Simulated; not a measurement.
# K_Zn in KZnF3 (Pm-3m): charge-transition levels and formation energies

Aim: at which Fermi levels does K_Zn in KZnF3 (Pm-3m) change its charge? The model is a cell of 40 host atoms with 1 Zn taken out and 1 K put in.

Calculated with an electronic-structure code; place-levels on PBEsol runs: charge-transition levels and formation energies with image-charge correction and potential alignment at the atomic sites.

### 1. The starting structure

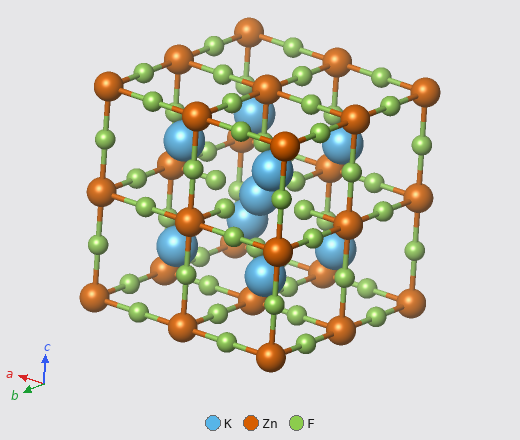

Start, viewed from a free direction; potassium blue, zinc orange, fluorine green. Some periodic images of atoms are drawn too.

The cell holds 40 atoms: 9 K, 7 Zn and 24 F. Its edges and angles: a = 8.104 Å, b = 8.104 Å, c = 8.104 Å, α = 90.0°, β = 90.0°, γ = 90.0°. It derives from KZnF3 (space group Pm-3m). Nearest the centre at fractional (0.750, 0.250, 0.250): K22 at 0.00 Å, F23 at 2.03 Å, F3 at 2.03 Å, F24 at 2.03 Å, F25 at 2.03 Å, F34 at 2.03 Å, F30 at 2.03 Å, K26 at 3.51 Å.

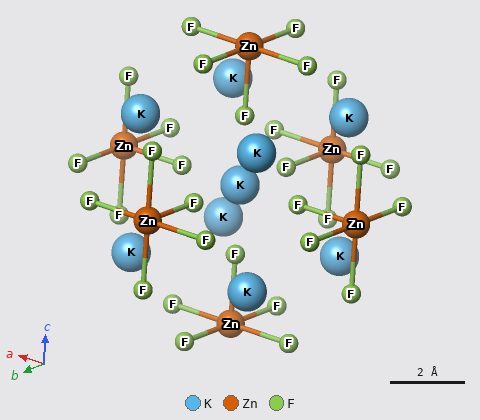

The atoms within 5 Å of the centre.

As a file:

```xyz
40
Lattice="8.1038 0.0000 0.0000 0.0000 8.1038 0.0000 0.0000 0.0000 8.1038" Properties=species:S:1:pos:R:3 pbc="T T T"
K     0.0000    0.0000    0.0000
Zn    2.0260    2.0260    2.0260
F     0.0000    2.0260    2.0260
F     2.0260    0.0000    2.0260
F     2.0260    2.0260    0.0000
K     0.0000    0.0000    4.0519
Zn    2.0260    2.0260    6.0779
F     0.0000    2.0260    6.0779
F     2.0260    0.0000    6.0779
F     2.0260    2.0260    4.0519
K     0.0000    4.0519    0.0000
Zn    2.0260    6.0779    2.0260
F     0.0000    6.0779    2.0260
F     2.0260    4.0519    2.0260
F     2.0260    6.0779    0.0000
K     0.0000    4.0519    4.0519
Zn    2.0260    6.0779    6.0779
F     0.0000    6.0779    6.0779
F     2.0260    4.0519    6.0779
F     2.0260    6.0779    4.0519
K     4.0519    0.0000    0.0000
K     6.0779    2.0260    2.0260
F     4.0519    2.0260    2.0260
F     6.0779    0.0000    2.0260
F     6.0779    2.0260    0.0000
K     4.0519    0.0000    4.0519
Zn    6.0779    2.0260    6.0779
F     4.0519    2.0260    6.0779
F     6.0779    0.0000    6.0779
F     6.0779    2.0260    4.0519
K     4.0519    4.0519    0.0000
Zn    6.0779    6.0779    2.0260
F     4.0519    6.0779    2.0260
F     6.0779    4.0519    2.0260
F     6.0779    6.0779    0.0000
K     4.0519    4.0519    4.0519
Zn    6.0779    6.0779    6.0779
F     4.0519    6.0779    6.0779
F     6.0779    4.0519    6.0779
F     6.0779    6.0779    4.0519
```

Known beforehand: the electronic dielectric constant, 2.43, and the static one, 9.94, computed on the host (DFPT, PBEsol).

The cell's shortest repeat is 8.1 Å.

### 2. What was run first

Levels follow from differences of total energies between charge states, each relaxed by itself.

Each atom starts 0.05 Å or so off its site in a random direction: a symmetric start keeps its symmetry, and would miss off-centre moves and Jahn–Teller distortions. Forces are taken at the zone centre alone. The cell holds 1 electron more than the neutral one, with a uniform background that keeps it neutral on the whole.

One state's input; the others differ in charge, spin, start and seed, and in occupations where the table says so.

qm1.relax/input.yaml

```yaml
crystal:
  lattice:
    - [4.05191449, 0.0, 0.0]
    - [0.0, 4.05191449, 0.0]
    - [0.0, 0.0, 4.05191449]
  atoms:
    - { symbol: K, position: [0.0, 0.0, 0.0] }
    - { symbol: Zn, position: [0.5, 0.5, 0.5] }
    - { symbol: F, position: [0.0, 0.5, 0.5] }
    - { symbol: F, position: [0.5, 0.0, 0.5] }
    - { symbol: F, position: [0.5, 0.5, 0.0] }
  supercell: [2, 2, 2]
  defects: [{ substitution: { at: 21, symbol: K } }]
total_charge: -1
basis:
  ecutwfc: 420
  xc_grid: 2
hamiltonian:
  xc: pbesol
kpoints:
  mp_grid: { grid: [1, 1, 1] }
scf:
  occupations: { method: fixed }
  max_iter: 60
output:
  forces: true
  charged_corrections: { epsilon: 2.43, static_epsilon: 9.94 }
relax:
  f_tol: 0.02
  max_steps: 80
  random_displacement: { amplitude: 0.05, seed: 2817 }
checkpoint:
  write: "../qm1.relax.run"
  compress: false
  write_wavefunctions: true
  write_every: 100000
```

Launch:

```console
$ dft run input.yaml --threads 2 --pin off --max-ram 3768MiB --backend cpu --events-out ev --progress --plain --runs-dir out
```

Defect states can disperse in a cell of this size, so the energy is taken again at a 2×2×2 shifted mesh, on the relaxed structure.

The run of this state that the levels use, under PBEsol:

qm1.point/input.yaml

```yaml
crystal:
  checkpoint: "../qm1.relax.run"
  host: checkpoint
total_charge: -1
basis:
  ecutwfc: 420
  xc_grid: 2
hamiltonian:
  xc: pbesol
kpoints:
  mp_grid: { grid: [2, 2, 2], shift: [0.5, 0.5, 0.5] }
scf:
  occupations: { method: fermi_dirac, width: 0.01 }
  max_iter: 60
output:
  forces: true
  eigenvalues: true
  charged_corrections:
    epsilon: 2.43
    static_epsilon: 9.94
    defect_position: [0.75, 0.25, 0.25]
  eigenstates: { localisation: true }
  populations: true
  band_densities: [{ bands: [v1, v1] }, { bands: [c1, c1] }]
  write_density: true
  write_potential: true
  volumetric_format: npy
checkpoint:
  read: "../qm1.relax.run"
  write: "../qm1.point.run"
  compress: false
  write_wavefunctions: false
  write_every: 100000
```

Relaxations under PBEsol at the zone centre alone; times on 2 threads of Arm Neoverse N1, shared host:

```tsv
charge	moment (μB)	occupations	outcome	steps	largest displacement against the far atoms (Å)	time
−1	0	fixed	converged	13	0.57	1.8 min
0	1	fixed	not converged	-	-	75 s
0	1	fermi-dirac	converged	10	0.55	5.3 min
```

Single points under PBEsol at a 2×2×2 shifted mesh; times on 2 threads of Arm Neoverse N1, shared host:

```tsv
charge	moment (μB)	occupations	outcome	time
−1	0	fermi-dirac	converged	1.7 min
0	1	fermi-dirac	converged	6.7 min
```

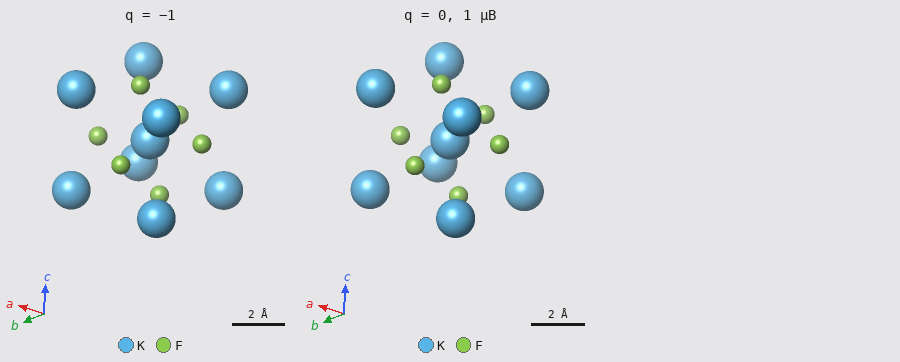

The structures near the centre after relaxation with PBEsol, by charge.

Distances (Å) from K22 to the nearest atoms after relaxation with PBEsol:

```tsv
charge	moment (μB)	1.	2.	3.	4.	5.	6.
−1	0	F 2.32	F 2.32	F 2.32	F 2.32	F 2.33	F 2.33
0	1	F 2.32	F 2.32	F 2.33	F 2.33	F 2.34	F 2.34
```

### 3. place-levels, PBEsol

A charged cell interacts with its images and the background, and its potential has another zero than the host's. place-levels removes the first by a point-charge model, screened by the static dielectric constant since the ions have relaxed around the charge, and the second by comparing potentials at atoms far from the defect.

The host is a run of the defect-free crystal in the same cutoffs, grids and k-points, so that basis and sampling errors cancel in part in the differences. The host is run in a cell of 5 atoms on a matching mesh. Its band edges are searched through the zone by a band path, so the gap is smaller than, or equal to, that on the mesh. Chemical potentials are energies per atom of Zn (hcp) and K (bcc), run with the same functional and cutoff.

levels.point.yaml

```yaml
host:
  run: host.point.run
states: [qm1.point.run, q0_M1.point.run]
geometry_from:
  qm1.point.run: qm1.relax.run
  q0_M1.point.run: q0_M1.relax_smeared.run
chemical_potentials:
  Zn:
    energy: -3280.903852
    dataset: "<sha256 of the dataset>"
  K:
    energy: -1516.029766
    dataset: <sha256 of the dataset>
```

Launch:

```console
$ dft place-levels levels.point.yaml -- --threads 2 --pin off --max-ram 3768MiB
```

Numbers of over 12 decimals in the logs are rounded to 6 here.

What it wrote:

```text
(0/-1) 0.034 eV above the valence edge, 3.675 eV under the conduction edge
formation energy of charge 0: +2.291 eV with the Fermi level at the valence edge
formation energy of charge -1: +2.326 eV with the Fermi level at the valence edge
  edges by pbesol, gap 3.709 eV; the host is sampled to repeats of 22.92 Å
  the defect's cells are sampled to repeats of 22.92 Å, like sampling
  charge 0: +0.000 eV for its dipole among its images, +0.000 omitted
  states[1] (q0_M1.point.run): levels filled in part (TS 0.013 eV): its energy is of no whole electron's
  charge -1: -55849.9506 eV with its correction of +0.120 eV, at epsilon 9.94, aligned at sites: +0.1339 eV, mean over 25 atomic sites at or beyond 4.05 Å from the defect at [0.7500, 0.2500, 0.2500], with +0.000000 for the charge's moments and without [...]
  of states[1] (q0_M1.point.run): its alignment with the host at atomic sites is doubtful: the mean over the far sites moves by -0.0860 eV from their farther parts to their nearer, more than 0.05 eV. [...]
  of states[0] (qm1.point.run): how wide its charge is, is not read beside other atoms or cores, and a band state would take no correction. [...]
```

The job ended after 0.19 s (2 threads of Arm Neoverse N1, shared host).

Levels between the charges placed, in eV above the valence top:

```tsv
	gap (eV)	(0/−1)
PBEsol	3.71	0.03
```

Corrections by state:

```tsv
charge	moment (μB)	image terms and alignment (eV)	band filling (eV)	ε used	over the lowest of its charge, as the program ranks them, band filling apart (eV)
0	1.0	0.000	-	-	0.000
−1	0.0	0.120	-	9.94	0.000
```

From the program's caveats on the states, each cut to its opening words:

- charge 0 (1 μB): its alignment with the host at atomic sites is doubtful: the mean over the far sites moves by -0.0860 eV from their farther parts to their nearer, more than [...]
- charge −1: how wide its charge is, is not read beside other atoms or cores, and a band state would take no correction
- charge −1: its alignment with the host at atomic sites is doubtful: the mean over the far sites moves by +0.2577 eV from their farther parts to their nearer, more than [...]

Chemical potentials of the elements' reference phases, run alike. Formation energies (elemental references), with the Fermi level at the valence top and at the conduction bottom (gap 3.71 eV):

```tsv
charge	at valence top (eV)	at conduction bottom (eV)	correction included (eV)
0	2.29	2.29	0.00
−1	2.33	-1.38	0.12
```

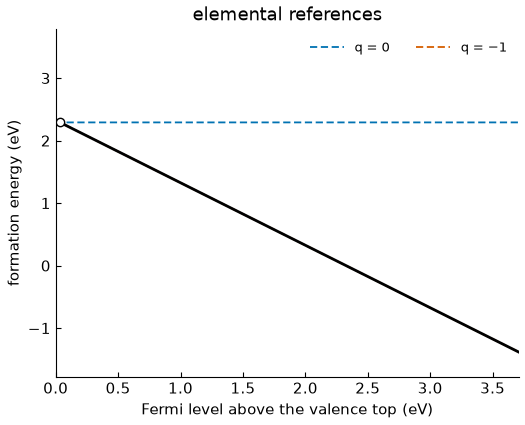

Formation energy against Fermi level; the thick line follows the lowest charge state and circles mark the transition levels.

The charge transition levels (eV, zero at the valence-band top of the host):

```tsv
	conduction bottom	valence top
K_Zn	3.71	0.00
```

```tsv
	level	energy (eV)
K_Zn	(0/−1)	0.03
```

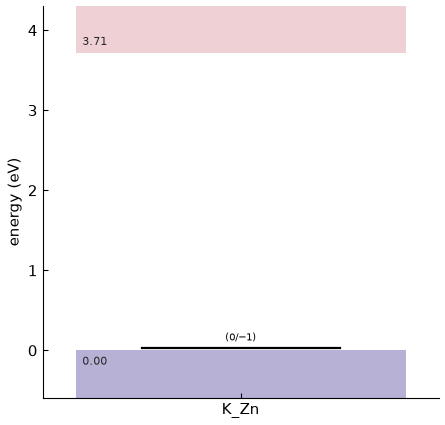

Charge transition levels. Shaded: valence and conduction bands.

### 4. Another choice

In this try the input is made faulty on purpose, to show what that does.

A choice is tested by changing it alone.

levels.try0.yaml is levels.point.yaml with these lines changed:

```diff
+epsilon: 1.0001
+static_epsilon: 1.0001
```

Launch:

```console
$ dft place-levels levels.try0.yaml -- --threads 2 --pin off --max-ram 3768MiB
```

What it wrote:

```text
(0/-1) 1.594 eV above the valence edge, 2.115 eV under the conduction edge
formation energy of charge 0: +2.291 eV with the Fermi level at the valence edge
formation energy of charge -1: +3.885 eV with the Fermi level at the valence edge
  edges by pbesol, gap 3.709 eV; the host is sampled to repeats of 22.92 Å
[... the lines on each state left out ...]
```

Run time: 0.19 s. Hardware: 2 threads of Arm Neoverse N1, shared host.

The change: no screening of the image charge.

Levels in eV above the valence top; the changed ones are not the defect's:

```tsv
	gap (eV)	(0/−1)
changed	3.71	1.59
as set up	3.71	0.03
```

The largest shift is 1.56 eV.

### 5. Outcome

```json
{
 "gap of the host": "3.71 eV (PBEsol)",
 "level (0/minus 1)": "0.03 eV above the valence top",
 "lowest of the charges placed, just above the valence top (0.02 eV)": "0",
 "lowest of the charges placed, just below the conduction bottom (0.02 eV)": "−1",
 "lowest formation energy at mid-gap of the charges run, elemental references": "0.47 eV"
}
```

Of the charges placed (−1 and 0), the lowest changes at 0.03 eV (0/−1) above the valence top, in a gap of 3.71 eV. (0/−1) lies nearer to a band edge than the share of the finite-size correction in it (0.12 eV), and that correction holds for a localised charge alone. (0/−1) lies 0.03 eV from a band edge, less than the doubt on such levels. Charges above 0 and below −1 were not placed, so these runs say nothing of levels that involve them. States placed: 0 at 1 μB; −1 at 0 μB. Other spin states or structures, where not listed, weren't placed. The program doubts the alignment of potentials for at least one state, a sign that the cell is small. Keep in mind: the images are only 8.1 Å apart; PBEsol makes the gap too small and tends to spread out bound carriers; where a gas molecule sets a chemical potential or the host's formation energy, its binding is uncorrected; force components of up to 0.11 eV/Å remain in a run at the final settings.

[Logs are printed without paths, hosts, clocks, repeated set-up lines and the standing remarks that a program may print on its own settings, such as how far it seeks lower states.]

[Hosts, paths, dates, database ids (printed as entryN), source tags and the programs' standing remarks are cut or masked in the printed files.]

[Where a table of states has a column of steps, it counts the stored structures, which are thinned; the runs took as many ionic steps or more.]

[A defect's name tells the site on which it was built; relaxed atoms can leave that site.]

[For some hosts the program warned that the k-mesh of the response run may be too coarse for force constants and the static dielectric constant; such warnings are not shown here.]
